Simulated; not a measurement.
# Thermal expansion of MgS

MgS, cubic, space group Fm3̄m (No. 225), with a = 5.152 Å. Computed with PBE+D3(BJ) phonons from Quantum ESPRESSO in the quasi-harmonic approximation.

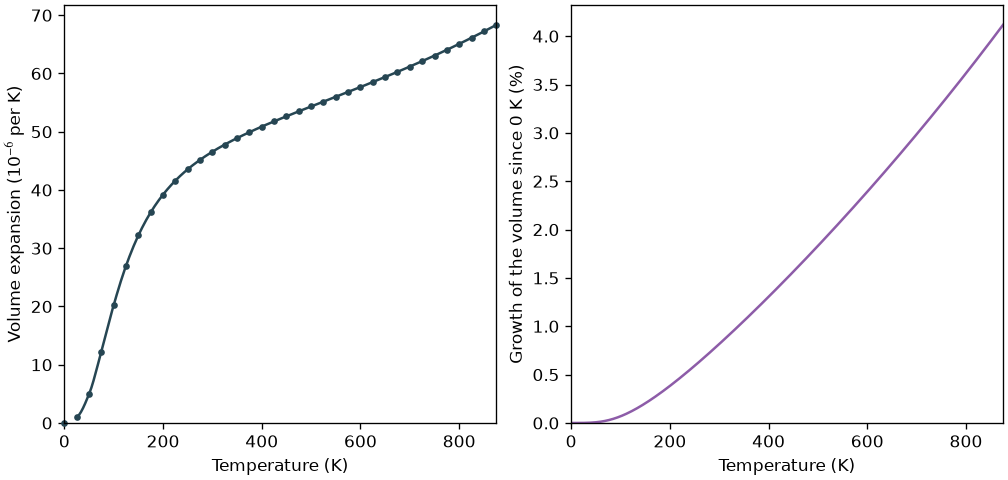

At 300 K the volume grows by 46.6 × 10⁻⁶ per kelvin, which is 15.5 × 10⁻⁶ for a length. From 0 to 875 K the volume grows by 4.12 % in all. The quasi-harmonic approximation behind this lets the phonons depend on the volume and on nothing else, which fails near melting.

Measured cost of this study's runs, whether or not they are used above (PBE+D3(BJ), MgS, cutoff 45 Ry), on shared hosts:

| program | run | atoms | k-mesh | supercell | hardware | runs | wall time |
| --- | --- | --- | --- | --- | --- | --- | --- |
| Quantum ESPRESSO's pw.x | SCF | 2 | 6×6×6 | – | 4 MPI ranks of Intel Xeon 6975P-C (Granite Rapids) | 1 | 2.2 s |
| Quantum ESPRESSO's pw.x | cell relaxation | 2 | 8×8×8 | – | 4 MPI ranks of Intel Xeon 6975P-C (Granite Rapids) | 1 | 8.2 s |
| Quantum ESPRESSO's pw.x | SCF | 2 | 8×8×8 | – | 4 MPI ranks of Intel Xeon 6975P-C (Granite Rapids) | 6 | 2.8 to 2.9 s each |
| Quantum ESPRESSO's ph.x | phonons by linear response | 2 | 8×8×8 | – | 4 MPI ranks of Intel Xeon 6975P-C (Granite Rapids) | 6 | 29 to 32 s each |
| Quantum ESPRESSO's pw.x | SCF | 54 in the unit cell | 2×2×2 | 3×3×3 | 2 MPI ranks of Intel Xeon 6975P-C (Granite Rapids) | 7 | 16 to 17 min each |
| Quantum ESPRESSO's d3hess.x | Hessian of the dispersion term | 2 | 8×8×8 | – | 1 thread of Intel Xeon 6975P-C (Granite Rapids) | 5 | 1.7 to 1.8 s each |

Each time is that of one step. Some steps read the files of earlier runs, which need not all be listed here.

[This study's Quantum ESPRESSO runs used version 7.5.]
